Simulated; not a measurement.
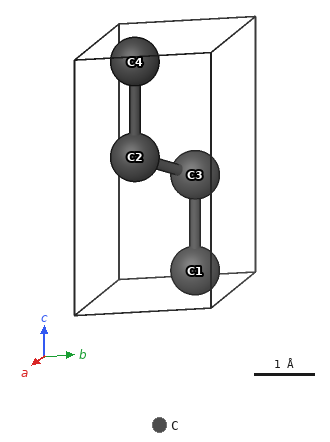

**Figure 1.** The structure as given in the input (ball-and-stick view of the cell of the calculation, seen slightly off an axis; atoms are numbered from 1 in the order of the input). Near neighbours in the crystal (not all of them lie inside the picture): C has 4 C at 1.45 to 1.66 Å.

**Run report: C, geometry relaxation**

System: C (P6₃/mmc, 4 atoms in the cell).
Method: DFT PBE, scalar-relativistic, plane waves, PAW, PAW set soft_1, no spin polarisation.

The structure derives from an entry of the Crystallography Open Database. Figures and captions count atoms from 1; the log counts them from 0 in places.

**The input**
```yaml
crystal:
  lattice:
    - [2.3257081736, 0.0, 0.0]
    - [-1.1628540868, 2.0141223602, 0.0]
    - [0.0, 0.0, 4.4369860537]
  atoms:
    - { symbol: C, position: [0.3333333333, 0.6666666667, 0.0627314063] }
    - { symbol: C, position: [0.6666666667, 0.3333333333, 0.5627314063] }
    - { symbol: C, position: [0.3333333333, 0.6666666667, 0.4372685937] }
    - { symbol: C, position: [0.6666666667, 0.3333333333, 0.9372685937] }
basis:
  ecutwfc: 520.0
kpoints:
  mp_grid: { grid: [12, 12, 6] }
hamiltonian:
  xc: pbe
  pseudopotentials: { kind: paw, paw: { folder: soft_1 } }
scf:
  occupations: { method: gaussian, width: 0.05 }
output:
  forces: true
  stress: true
  eigenvalues: true
  write_density: true
  write_potential: true
  elf: true
  volumetric_format: npy
relax:
  adjacent_minimum: "off"
  f_tol: 0.01
  max_steps: 30
```

Launch command:
```bash
dft run input.yaml --threads 1 --pin off --max-ram 2048MiB --backend cpu --events-out ev --progress --plain --runs-dir out
```

**Output**
```
Warning: output.stress: scf.convergence.dr2_threshold = 1e-7 eV (the SCF's general default) is looser than the 4e-10 eV advised for a printed stress (1e-10 eV for each atom of the cell: 4). What an SCF threshold leaves in a stress goes as its square root, and in the free energy as the threshold itself, and one threshold admits the most on a small cell: of the crystals measured, under no hybrid functional and no lock of the moments, on runs that ended without the residual-converged pass, on stresses that held no estimate of that error, the worst erred by over 100 MPa in a component at 1e-7 eV an atom and by under 5 at 1e-10. Every solve of this run answers to scf.convergence.dr2_threshold, and the tensor of one is reported: a single SCF on the reported geometry and on this run's grids (its basis.xc_grid and basis.ecutrho_ratio typed), with scf.convergence.dr2_threshold at 4e-10 eV or tighter, prints it and tightens no other solve. Else set scf.convergence.dr2_threshold to 4e-10 eV or tighter. The threshold is an SCF's pass mark: one that does not reach it within its budget of iterations ends unconverged, or closes short of it on a stop that the run arms, and scf.convergence.dr2_threshold's page says what that costs each kind of run
Engine: dft, x86_64-unknown-linux-gnu
Pseudopotentials: kind: paw
Pseudopotential: C, paw, valence charge 4, recommended cutoff 420 eV (normal), [file]
Functional definition: PBE
  parameter kappa = 0.804
  parameter beta = 0.06672455060314922
  exchange = pbe_x(kappa = kappa, mu = beta*pi^2/3)
  correlation = pbe_c(beta = beta)
Crystal: 4 atoms, lattice volume = 20.784 Å³
Basis set: ecut = 520 eV, 563 PW (Γ), exchange–correlation on 36×36×72 points (8 copies of the dense FFT grid, shifted against one another)
Bands: 12, of which v1, the nominal top of the filled ones, is band 8 counted from 1 (7 counted from 0)
Symmetry: 24 space group operations
Space group: P63/mmc (ITA 194), of the structure as read, at distance tolerance 2.7e-5 Å
k-points: 76 of 864
Non-local potential: C, projectors of the file, l = 0: 2, l = 1: 2, l = 2: 1
PAW form: soft (Blöchl's): semilocal exchange-correlation on the pseudo side does not see the compensation charge
PAW one-centre angular grid: C, 110 points (default); XC on 64 Gauss nodes
Initial density: superposition of atomic densities (chi_scale 0.1, normalization cell)
Initial wavefunctions: pseudopotential atomic-orbital guess
Functional: x = pbe(κ = 0.804, μ = 0.2195149727645171), c = pbe(β = 0.06672455060314922)
SCF iter   1: F=—  HF=-1003.296544 eV  |F-HF|=—  |Δ(HF+E_count)|=         —  Δρ=1.67e-1  dr2=4.13e0  ethr=3.10e-3  ⟨swp⟩=5.6  Hψ=5105  notcnv=0
preconditioner: auto → none  [insulator: Δε(μ)=2.212 eV  Ē_g=17.935 eV  σ=0.050 eV  W_gap=1.00  n_scr=2 (ndim 8)  ℏωp=32.6 eV  f_vac=0.000  D(μ)=0.00/eV (n_scr^D=0)  ε∞_Penn≈4.3]
SCF iter   2: F=—  HF=-1001.847847 eV  |F-HF|=—  |Δ(HF+E_count)|=    1.45e0  Δρ=6.68e-2  dr2=6.01e-1  ethr=3.10e-3  ⟨swp⟩=2.6  Hψ=2456  notcnv=0
SCF iter   3: F=—  HF=-1001.673054 eV  |F-HF|=—  |Δ(HF+E_count)|=   1.75e-1  Δρ=6.20e-3  dr2=2.74e-3  ethr=3.10e-3  ⟨swp⟩=2.5  Hψ=1795  notcnv=0
SCF iter   4: F=—  HF=-1001.674544 eV  |F-HF|=—  |Δ(HF+E_count)|=   1.49e-3  Δρ=3.74e-4  dr2=8.99e-6  ethr=1.71e-5  ⟨swp⟩=2.3  Hψ=1901  notcnv=0
SCF iter   5: F=—  HF=-1001.674558 eV  |F-HF|=—  |Δ(HF+E_count)|=   1.39e-5  Δρ=4.75e-5  dr2=2.46e-7  ethr=5.62e-8  ⟨swp⟩=2.0  Hψ=1498  notcnv=0
SCF iter   6: F=-1001.674558 eV  HF=-1001.674558 eV  |F-HF|=5.59e-9  |Δ(HF+E_count)|=   1.21e-7  Δρ=8.00e-6  dr2=4.43e-9  ethr=1.54e-9  ⟨swp⟩=6.7  Hψ=6108  notcnv=0
SCF 1 converged in 6 iterations: F = -1001.674558 eV  dr2 = 4.43e-9
  greatest PAW one-centre occupation: 0.665 electrons in one spin orbital (limit 2), on the C atom at site 3 (counted from 0), in its partial waves of l = 0
relax step   1: F+E_penalty+E_count = -1001.67455786 eV  Δ(F+E_penalty+E_count) = +0.000e0 eV  max|allowed force component| = 5.679e-2 eV/Å  Δτ_max = 0.0000 Å  (6 SCF iters, dr2 threshold 2.50e-6 eV, accepted)
Initial density: handed on by an earlier stage of this run
Initial wavefunctions: those handed on with the density
iter 1 solved again at ethr=1.07e-8 eV; its pass at ethr=3.10e-3 eV (dr2=1.71e-6 eV) is discarded
SCF iter   1: F=—  HF=-1001.674618 eV  |F-HF|=—  |Δ(HF+E_count)|=         —  Δρ=1.27e-4  dr2=1.72e-6  ethr=1.07e-8  ⟨swp⟩=1.3  Hψ=3696  notcnv=0
preconditioner: auto → none  [insulator: Δε(μ)=1.379 eV  Ē_g=17.658 eV  σ=0.050 eV  W_gap=1.00  n_scr=2 (ndim 8)  ℏωp=32.6 eV  f_vac=0.000  D(μ)=0.00/eV (n_scr^D=0)  ε∞_Penn≈4.4]
SCF iter   2: F=—  HF=-1001.674621 eV  |F-HF|=—  |Δ(HF+E_count)|=   3.43e-6  Δρ=5.17e-5  dr2=2.31e-7  ethr=1.07e-8  ⟨swp⟩=2.0  Hψ=1439  notcnv=0
iter 3 did not close the SCF: its close was put off for the readings that it lacked (scf_convergence_deferred on its scf_iter line)
SCF iter   3: F=-1001.674621 eV  HF=-1001.674621 eV  |F-HF|=1.37e-9  |Δ(HF+E_count)|=   2.52e-8  Δρ=6.11e-6  dr2=2.60e-9  ethr=1.45e-9  ⟨swp⟩=2.6  Hψ=1549  notcnv=0
iter 4 did not close the SCF: its close was put off for the readings that it lacked (scf_convergence_deferred on its scf_iter line)
SCF iter   4: F=-1001.674621 eV  HF=-1001.674621 eV  |F-HF|=1.82e-12  |Δ(HF+E_count)|=   1.49e-9  Δρ=1.53e-7  dr2=1.78e-12  ethr=1.63e-11  ⟨swp⟩=1.9  Hψ=1303  notcnv=0
iter 5 did not close the SCF: its close was put off for the readings that it lacked (scf_convergence_deferred on its scf_iter line)
SCF iter   5: F=-1001.674621 eV  HF=-1001.674621 eV  |F-HF|=6.82e-13  |Δ(HF+E_count)|=  3.30e-12  Δρ=2.34e-8  dr2=3.51e-14  ethr=1.00e-12  ⟨swp⟩=1.0  Hψ=913  notcnv=0
iter 6 did not close the SCF: its close was put off for the readings that it lacked (scf_convergence_deferred on its scf_iter line)
SCF iter   6: F=-1001.674621 eV  HF=-1001.674621 eV  |F-HF|=2.27e-13  |Δ(HF+E_count)|=  2.27e-13  Δρ=2.96e-9  dr2=1.07e-15  ethr=1.00e-12  ⟨swp⟩=1.0  Hψ=912  notcnv=0
SCF iter   7: F=-1001.674621 eV  HF=-1001.674621 eV  |F-HF|=1.14e-13  |Δ(HF+E_count)|=  3.41e-13  Δρ=5.56e-10  dr2=1.24e-17  ethr=1.00e-12  ⟨swp⟩=2.8  Hψ=2872  notcnv=0
SCF 2 converged in 7 iterations: F = -1001.674621 eV  dr2 = 1.24e-17
relax step   2: F+E_penalty+E_count = -1001.67462138 eV  Δ(F+E_penalty+E_count) = -6.351e-5 eV  max|allowed force component| = 3.677e-2 eV/Å  Δτ_max = 0.0003 Å  (7 SCF iters, dr2 threshold 2.02e-7 eV, accepted)
SCF iter   1: F=—  HF=-1001.674665 eV  |F-HF|=—  |Δ(HF+E_count)|=         —  Δρ=2.34e-4  dr2=6.04e-6  ethr=3.63e-7  ⟨swp⟩=2.0  Hψ=2743  notcnv=0
preconditioner: auto → none  [insulator: Δε(μ)=1.384 eV  Ē_g=17.657 eV  σ=0.050 eV  W_gap=1.00  n_scr=2 (ndim 8)  ℏωp=32.6 eV  f_vac=0.000  D(μ)=0.00/eV (n_scr^D=0)  ε∞_Penn≈4.4]
SCF iter   2: F=—  HF=-1001.674667 eV  |F-HF|=—  |Δ(HF+E_count)|=   2.11e-6  Δρ=9.37e-5  dr2=7.85e-7  ethr=3.78e-8  ⟨swp⟩=1.1  Hψ=1550  notcnv=0
iter 3 did not close the SCF: its close was put off for the readings that it lacked (scf_convergence_deferred on its scf_iter line)
SCF iter   3: F=-1001.674667 eV  HF=-1001.674667 eV  |F-HF|=4.51e-9  |Δ(HF+E_count)|=   1.13e-7  Δρ=1.10e-5  dr2=8.18e-9  ethr=4.91e-9  ⟨swp⟩=2.4  Hψ=1460  notcnv=0
iter 4 did not close the SCF: its close was put off for the readings that it lacked (scf_convergence_deferred on its scf_iter line)
SCF iter   4: F=-1001.674667 eV  HF=-1001.674667 eV  |F-HF|=6.82e-13  |Δ(HF+E_count)|=   4.79e-9  Δρ=4.58e-7  dr2=2.14e-11  ethr=5.11e-11  ⟨swp⟩=1.7  Hψ=1165  notcnv=0
iter 5 did not close the SCF: its close was put off for the readings that it lacked (scf_convergence_deferred on its scf_iter line)
SCF iter   5: F=-1001.674667 eV  HF=-1001.674667 eV  |F-HF|=3.41e-13  |Δ(HF+E_count)|=  6.93e-12  Δρ=1.00e-7  dr2=7.29e-13  ethr=1.00e-12  ⟨swp⟩=1.4  Hψ=1008  notcnv=0
iter 6 did not close the SCF: its close was put off for the readings that it lacked (scf_convergence_deferred on its scf_iter line)
SCF iter   6: F=-1001.674667 eV  HF=-1001.674667 eV  |F-HF|=2.27e-13  |Δ(HF+E_count)|=  4.55e-13  Δρ=5.63e-9  dr2=2.44e-15  ethr=1.00e-12  ⟨swp⟩=1.0  Hψ=912  notcnv=0
SCF iter   7: F=-1001.674667 eV  HF=-1001.674667 eV  |F-HF|=1.14e-13  |Δ(HF+E_count)|=    0.00e0  Δρ=1.08e-9  dr2=8.04e-17  ethr=1.00e-12  ⟨swp⟩=3.0  Hψ=3011  notcnv=0
SCF 3 converged in 7 iterations: F = -1001.674667 eV  dr2 = 8.04e-17
relax step   3: F+E_penalty+E_count = -1001.67466697 eV  Δ(F+E_penalty+E_count) = -4.559e-5 eV  max|allowed force component| = 2.215e-4 eV/Å  Δτ_max = 0.0006 Å  (7 SCF iters, accepted)
```

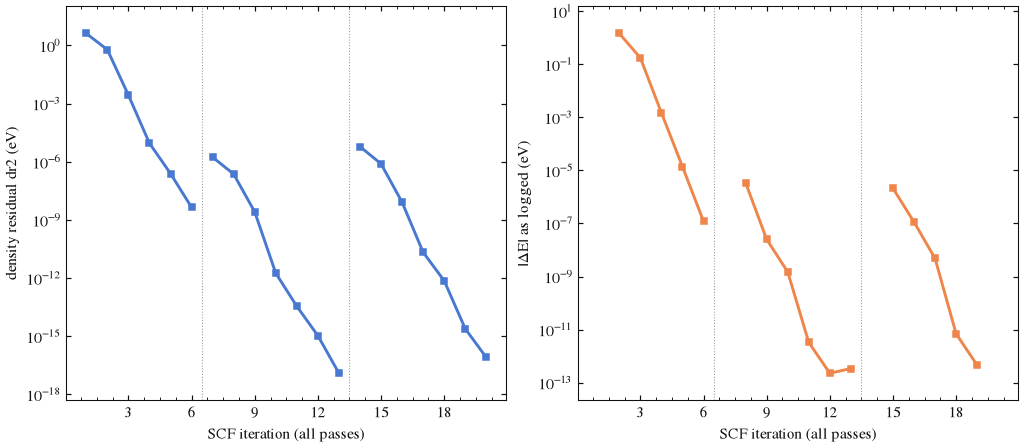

**Figure 2.** Convergence of the self-consistent field: density residual dr2 and size of the energy change against the SCF iteration. The dotted lines part the SCF passes of the relaxation: geometry steps, rejected trials and re-solves on a re-selected basis. The passes take 6, 7 and 7 iterations.

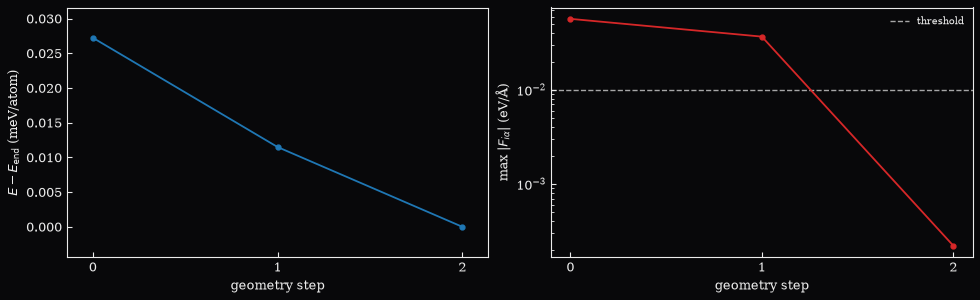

**Figure 3.** Progress of the relaxation, step by step (the first geometry is step 0 here and step 1 in the log). After 2 geometry steps the energy has fallen by next to nothing (0.0 meV per atom). Largest force component: 0.057 eV/Å at the start, 0.00022 eV/Å at the end. No atom moves by more than 0.005 Å. The lattice vectors keep their values. The space group stays P6_3/mmc (No. 194). (Atoms are counted from 1 in the order of the input.)

```
SCF converged after 7 iterations
Free energy (F): -1001.674667 eV
Harris-Foulkes:  -1001.674667 eV  (|F-HF|=1.14e-13)
Internal energy: -1001.674667 eV  (E = F + TS)
E sigma→0 (E₀):  -1001.674667 eV
Fermi energy:    16.142638 eV
--- Per-component energies (eV) ---
  E_band       = 87.138065
  E_kinetic    = 373.535174
  E_local      = -215.617730  (includes V_loc(G=0)·N_el)
  E_nonlocal   = 94.020307
  E_hartree    = 53.693151
  E_xc         = -194.059134
  E_vxc        = -239.910250  (∫ρ·V_xc dr)
  E_paw        = -401.164127  (= ΣΔE_a)
  E_vpaw       = -32.275742  (= ΣTr[D̂ρ^β])
  E_aug_tail   = 0.000004  (compensation charges beyond the density's cutoff)
  E_ewald      = -712.082312
  E_smearing   = -0.000000  (= −TS)
  E_closure    = 0.000000  (closes the sum)
  Σ components = -1001.674667   (vs F -1001.674667, Δ=0.00e0)
--- Forces (eV/Å), atoms counted from 1 ---
  atom   1  C      0.00000000    -0.00000000    -0.00022146
  atom   2  C      0.00000000     0.00000000    -0.00022146
  atom   3  C      0.00000000    -0.00000000     0.00022146
  atom   4  C      0.00000000     0.00000000     0.00022146
  max |Σ_I F_I| component: 1.16e-17 eV/Å
--- Stress (GPa, compression-positive) ---
      123.806594       0.000000       0.000000
        0.000000     123.806594       0.000000
        0.000000       0.000000     -69.033792
  P = ⅓ Tr σ = 59.5265 GPa (595.265 kbar)
--- Band table (eV; the first three rows and the last of 76) ---
  k-point 0: bands = ["-7.8406", "-3.6132", "0.6182", "13.4095", "13.4095", "14.0094", "15.4495", "15.4495", "16.8346", "22.1601", "22.1601", "25.5233"]
  k-point 1: bands = ["-7.6804", "-4.2536", "1.5679", "11.9387", "13.5168", "13.5168", "15.2672", "15.2672", "18.8705", "22.3990", "22.3990", "25.2840"]
  k-point 2: bands = ["-7.2038", "-5.3924", "3.6277", "8.9987", "13.8248", "13.8248", "14.8181", "14.8181", "21.6763", "23.0209", "23.0209", "24.6569"]
  k-point 75: bands = ["1.8955", "1.8955", "2.1606", "2.1606", "4.5606", "4.5606", "10.1243", "10.1243", "21.1725", "21.1725", "22.9619", "22.9619"]
--- Relaxed structure (3 steps of the walk, 3 accepted, 0 SCFs on fresh bases) ---
  F+E_penalty+E_count = -1001.67466697 eV   max|allowed force component| = 2.215e-4 eV/Å
  atoms:
    - { symbol: C, position: [0.3333333333333333, 0.6666666666666666, 0.06294830862710288] }
    - { symbol: C, position: [0.6666666666666666, 0.3333333333333333, 0.5629483086271029] }
    - { symbol: C, position: [0.3333333333333333, 0.6666666666666666, 0.437051691372897] }
    - { symbol: C, position: [0.6666666666666666, 0.3333333333333333, 0.9370516913728971] }
```

**Trajectory as extended XYZ (Å, eV, eV/Å), 3 frames, from step=1 to step=3**
```
4
Lattice="2.3257 0.0000 0.0000 -1.1629 2.0141 0.0000 0.0000 0.0000 4.4370" Properties=species:S:1:pos:R:3:forces:R:3 step=1 energy=-1001.67456
C     0.0000    1.3427    0.2783    0.0000   0.0000   0.0568
C     1.1629    0.6714    2.4968    0.0000   0.0000   0.0568
C     0.0000    1.3427    1.9402    0.0000   0.0000  -0.0568
C     1.1629    0.6714    4.1586    0.0000   0.0000  -0.0568
4
Lattice="2.3257 0.0000 0.0000 -1.1629 2.0141 0.0000 0.0000 0.0000 4.4370" Properties=species:S:1:pos:R:3:forces:R:3 step=2 energy=-1001.67462
C     0.0000    1.3427    0.2787    0.0000   0.0000   0.0368
C     1.1629    0.6714    2.4972    0.0000   0.0000   0.0368
C     0.0000    1.3427    1.9398    0.0000   0.0000  -0.0368
C     1.1629    0.6714    4.1583    0.0000   0.0000  -0.0368
4
Lattice="2.3257 0.0000 0.0000 -1.1629 2.0141 0.0000 0.0000 0.0000 4.4370" Properties=species:S:1:pos:R:3:forces:R:3 step=3 energy=-1001.67467
C     0.0000    1.3427    0.2793    0.0000   0.0000  -0.0002
C     1.1629    0.6714    2.4978    0.0000   0.0000  -0.0002
C     0.0000    1.3427    1.9392    0.0000   0.0000   0.0002
C     1.1629    0.6714    4.1577    0.0000   0.0000   0.0002
```

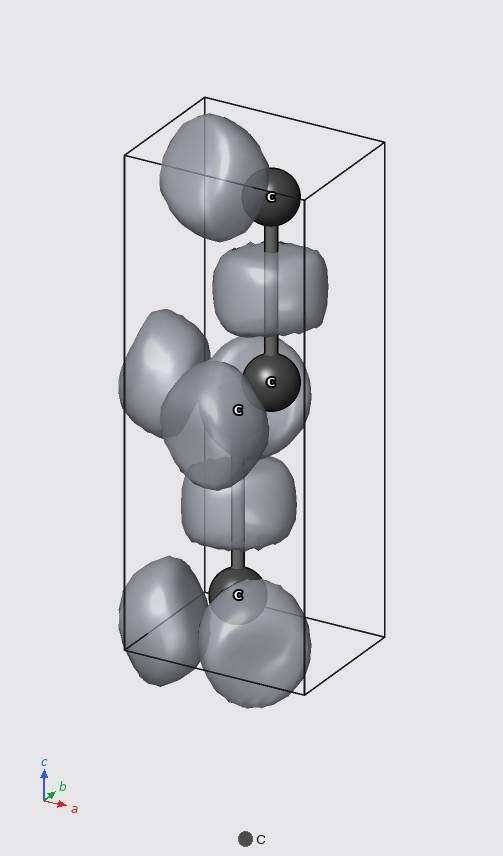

**Figure 4.** Isosurface of the electron localisation function at 0.7 (grey), seen slightly off an axis. Only the valence region is drawn (cores and ρ < 0.01 e/Å³ removed). Sticks mark near contacts. The outline is the cell set on symmetry axes. Values along the shortest contacts: C–C (1.45 Å): the ELF peaks at about 0.95 between the atoms (localised, shared-pair bonding). Core electrons are frozen (PAW), so the fields are smoothed inside the atomic spheres.

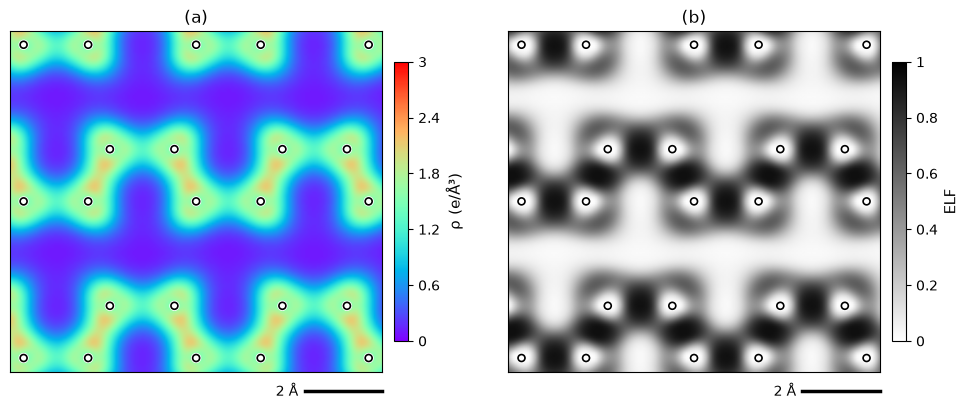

**Figure 5.** (a) valence charge density (pseudo); (b) ELF on the (110) plane of the conventional cell. Circles mark the nuclei in the plane (C). Atoms in the plane: C. Away from the nuclei the density in this plane falls to 0.09 e/Å³ at its lowest.

**Summary**

```tsv
quantity	value
outcome	converged
space group (tolerance 0.01 Å)	P6₃/mmc (194)
electrons treated	16
free energy	−1001.6747 eV
Fermi energy	16.143 eV
gap on the k-point mesh	1.39 eV
pressure	59.53 GPa
final volume	20.78 Å³
largest force (length of the vector) at the end	under 0.001 eV/Å
final cell	a = 2.326 Å, b = 2.326 Å, c = 4.437 Å, α = 90.00°, β = 90.00°, γ = 120.00°
hardware	1 thread of Intel Xeon (Granite Rapids), 64 GiB of memory available, shared host
wall time	2.5 s
peak memory	0.34 GiB
```

**Notes**

Warnings of the run: the SCF threshold is looser than advised for the printed stress.
